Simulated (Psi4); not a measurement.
# CBrF3 (bromofluoroform): B3LYP/def2-SVP

What is the energy change on altering one bond length of CBrF3 (bromofluoroform) at B3LYP/def2-SVP? 

The calculation is run with Psi4 1.11.

3 further runs of the same task are left out: 3 that didn't finish.

**The experiment to reproduce.**

From NIST CCCBDB, for the gas: dipole moment 0.64 D.

The runs below are set against these values where they give the same quantity.

## Step 1: Starting point

CBrF3 has 5 atoms, charge 0, and is taken as a singlet. As SMILES, `FC(F)(F)Br`. The shape is that of a PBE0-D4/def2-TZVP optimisation.

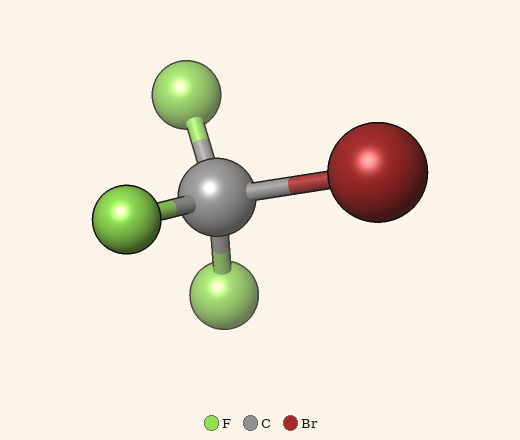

The structure, seen from a chosen angle (fluorine green, carbon grey, bromine red).

## Step 2: Energy and forces at B3LYP/def2-SVP

Contents of input.json:

```json
{
  "schema_name": "qcschema_input",
  "schema_version": 1,
  "molecule": {
    "schema_name": "qcschema_molecule",
    "schema_version": 2,
    "symbols": ["F", "C", "F", "F", "Br"],
    "geometry": [0.06991987, 0.10202631, 2.57469515, 0.07710083, -0.17650042, 0.09431623, -1.33002704, -2.15116973, -0.49775386, 2.41786678, -0.6009896, -0.66096951, -1.23486043, 2.82665234, -1.51025022],
    "molecular_charge": 0,
    "molecular_multiplicity": 1,
    "fix_symmetry": "c1",
    "fix_com": true,
    "fix_orientation": true
  },
  "driver": "gradient",
  "model": {
    "method": "b3lyp",
    "basis": "def2-SVP"
  },
  "keywords": {
    "puream": true,
    "e_convergence": 1e-09,
    "d_convergence": 1e-08,
    "scf_type": "pk",
    "dft_radial_points": 99,
    "dft_spherical_points": 590
  }
}
```

Launch:

```bash
$ psi4 --qcschema input.json -n 1 --memory 2200MB
```

stdout:

```text
[...]
  Running in c1 symmetry.
[...]
  Nuclear repulsion =  368.321308414736336
[...]
  Multiplicity = 1
[...]
  Nalpha       = 34
  Nbeta        = 34
[...]
    Number of basis functions: 88
[...]
   @RKS iter   1: -2910.87507384501350   -1.15209e+00   1.62931e-02 ADIIS/DIIS
[...]
   @RKS iter  10: -2911.23780333908553   -1.54614e-11   7.89533e-09 DIIS
[...]
    Orbital Energies [Eh]
    ---------------------
    Doubly Occupied:
       1A   -482.818087     2A    -62.500955     3A    -56.333385
       4A    -56.329406     5A    -56.329406     6A    -24.750501
       7A    -24.750415     8A    -24.750414     9A    -10.490256
      10A     -8.719993    11A     -6.554336    12A     -6.540029
      13A     -6.540029    14A     -2.668480    15A     -2.664415
      16A     -2.664415    17A     -2.653114    18A     -2.653114
      19A     -1.341424    20A     -1.244689    21A     -1.244688
      22A     -0.836184    23A     -0.707349    24A     -0.629408
      25A     -0.629408    26A     -0.590560    27A     -0.500008
      28A     -0.500006    29A     -0.464928    30A     -0.464928
      31A     -0.438848    32A     -0.401925    33A     -0.319928
      34A     -0.319928
[...]
  @RKS Final Energy: -2911.23780333908553
   => Energetics <=
    Nuclear Repulsion Energy =            368.3213084147363361
    One-Electron Energy =               -4783.5787928555591861
    Two-Electron Energy =                1607.2230186128435889
    DFT Exchange-Correlation Energy =    -103.2033375111064117
    Empirical Dispersion Energy =           0.0000000000000000
    VV10 Nonlocal Energy =                  0.0000000000000000
    Total Energy =                      -2911.2378033390855308
[...]
 Multipole Moments:
 ------------------------------------------------------------------------------------
     Multipole            Electronic (a.u.)      Nuclear  (a.u.)        Total (a.u.)
 ------------------------------------------------------------------------------------
 L = 1.  Multiply by 2.5417464519 to convert [e a0] to [Debye]
 Dipole X            :         32.2849082          -32.3376736           -0.0527654
 Dipole Y            :        -73.9018487           74.0226322            0.1207835
 Dipole Z            :         39.4845773          -39.5491143           -0.0645370
 Magnitude           :                                                    0.1467578
[...]
  -Total Gradient:
     Atom            X                  Y                   Z
    ------   -----------------  -----------------  -----------------
       1        0.000093531932    -0.000824586149    -0.005857981686
       2       -0.000547415134     0.001254918203    -0.000671495263
       3        0.003434893681     0.004557314093     0.001492058334
       4       -0.005540565766     0.000846761709     0.001885501215
       5        0.002561355672    -0.005858950740     0.003129890990
[...]
```

The result, in JSON:

```text
{
 "driver": "gradient",
 "model": {
  "method": "b3lyp",
  "basis": "def2-SVP"
 },
 "success": true,
 "return_result": [9.35319323020229e-05, -0.0008245861491957204, -0.005857981686239966, -0.0005474151340713607, 0.001254918203402039, -0.0006714952631352439, 0.0034348936813545228, 0.00455731409270127, 0.001492058333708357, -0.005540565765991601, 0.000846761708651611, 0.0018855012148242534, 0.002561355672098538, -0.005858950740478777, 0.0031298909904018263],
 "properties": {
  "calcinfo_nbasis": 88,
  "calcinfo_nmo": 88,
  "calcinfo_nalpha": 34,
  "calcinfo_nbeta": 34,
  "calcinfo_natom": 5,
  "nuclear_repulsion_energy": 368.32130841473634,
  "return_energy": -2911.2378033390855,
  "return_gradient": [9.35319323020229e-05, -0.0008245861491957204, -0.005857981686239966, -0.0005474151340713607, 0.001254918203402039, -0.0006714952631352439, 0.0034348936813545228, 0.00455731409270127, 0.001492058333708357, -0.005540565765991601, 0.000846761708651611, 0.0018855012148242534, 0.002561355672098538, -0.005858950740478777, 0.0031298909904018263],
  "scf_one_electron_energy": -4783.578792855559,
  "scf_two_electron_energy": 1607.2230186128436,
  "scf_xc_energy": -103.20333751110641,
  "scf_dipole_moment": [-0.052765426155801265, 0.12078347961835334, -0.06453695015799354],
  "scf_total_energy": -2911.2378033390855,
  "scf_total_gradient": [9.35319323020229e-05, -0.0008245861491957204, -0.005857981686239966, -0.0005474151340713607, 0.001254918203402039, -0.0006714952631352439, 0.0034348936813545228, 0.00455731409270127, 0.001492058333708357, -0.005540565765991601, 0.000846761708651611, 0.0018855012148242534, 0.002561355672098538, -0.005858950740478777, 0.0031298909904018263],
  "scf_iterations": 10
 }
}
```

Wall time 11 s (1 thread of Intel Xeon 6975P-C (Granite Rapids), shared host); peak memory 0.87 GiB.

## Step 3: The distorted shape at the same level

Contents of cbrf3.dat:

```
memory 2.2 GB

molecule {
  F      0.49210736     0.69449514     2.75233697
  C      0.49928832     0.41596840     0.27195805
  F     -1.33002704    -2.15116973    -0.49775386
  F      2.84005427    -0.00852078    -0.48332769
  Br    -0.81267294     3.41912116    -1.33260841
  units bohr
  symmetry c1
  no_reorient
  no_com
}

set globals {
  puream               true
  e_convergence        1e-09
  d_convergence        1e-08
  scf_type             pk
  dft_radial_points    99
  dft_spherical_points 590
}

gradient('b3lyp/def2-SVP')
print_variables()
```

Launch:

```bash
$ psi4 -n 1 cbrf3.dat cbrf3.out
```

cbrf3.out (excerpt; [...] marks lines left out):

```text
[...]
  Running in c1 symmetry.
[...]
  Nuclear repulsion =  351.662603226244073
[...]
  Multiplicity = 1
[...]
  Nalpha       = 34
  Nbeta        = 34
[...]
    Number of basis functions: 88
[...]
   @RKS iter   1: -2910.79086859892413   -1.43929e+00   1.64880e-02 ADIIS/DIIS
[...]
   @RKS iter  12: -2911.18290933445633   -2.27374e-12   3.80081e-09 DIIS
[...]
  @RKS Final Energy: -2911.18290933445633
   => Energetics <=
    Nuclear Repulsion Energy =            351.6626032262440731
    One-Electron Energy =               -4750.1629308362962547
    Two-Electron Energy =                1590.4004876245676314
    DFT Exchange-Correlation Energy =    -103.0830693489720744
    Empirical Dispersion Energy =           0.0000000000000000
    VV10 Nonlocal Energy =                  0.0000000000000000
    Total Energy =                      -2911.1829093344567809
[...]
 Multipole Moments:
 ------------------------------------------------------------------------------------
     Multipole            Electronic (a.u.)      Nuclear  (a.u.)        Total (a.u.)
 ------------------------------------------------------------------------------------
 L = 1.  Multiply by 2.5417464519 to convert [e a0] to [Debye]
 Dipole X            :          7.6818081           -7.4286117            0.2531964
 Dipole Y            :       -108.2285661          108.9782927            0.7497266
 Dipole Z            :         29.0890818          -29.0682473            0.0208345
 Magnitude           :                                                    0.7916012
[...]
  -Total Gradient:
     Atom            X                  Y                   Z
    ------   -----------------  -----------------  -----------------
       1        0.008486013350     0.015169796611     0.017884652858
       2        0.024780155566     0.041598413378     0.008942210700
       3       -0.059233097468    -0.079732455614    -0.025661193365
       4        0.022333044505     0.011023309188    -0.001206498646
       5        0.003648739130     0.011917604309     0.000056669050
[...]
```

Run time: 11 s. Hardware: 1 thread of Intel Xeon 6975P-C (Granite Rapids), shared host; peak memory 0.85 GiB.

## Step 4: Results

At B3LYP/def2-SVP:

```
                                                         quantity           value
                                        first shape: total energy  -2911.23780 Eh
                                       first shape: dipole moment          0.37 D
                                         first shape: HOMO energy        -8.71 eV
                                         first shape: LUMO energy        -0.78 eV
                                       first shape: HOMO–LUMO gap         7.92 eV
                            first shape: largest force on an atom      0.366 eV/Å
                                    distorted shape: total energy  -2911.18291 Eh
                                   distorted shape: dipole moment          2.01 D
                                     distorted shape: HOMO energy        -9.10 eV
                                     distorted shape: LUMO energy        -2.23 eV
                                   distorted shape: HOMO–LUMO gap         6.87 eV
                        distorted shape: largest force on an atom      5.275 eV/Å
energy change with the C2–F3 bond stretched from 1.321 to 1.717 Å        1.494 eV
```

With the C2–F3 bond stretched from 1.321 to 1.717 Å the energy rises by 1.49 eV (34 kcal/mol). The first shape isn't relaxed at this level, so the change isn't measured from a minimum. The largest force (first shape) is 0.37 eV/Å: the shape isn't a stationary point for this species at this level. The measured dipole moment is 0.64 D (NIST CCCBDB); the computed value is 0.27 D (42 %) too low.
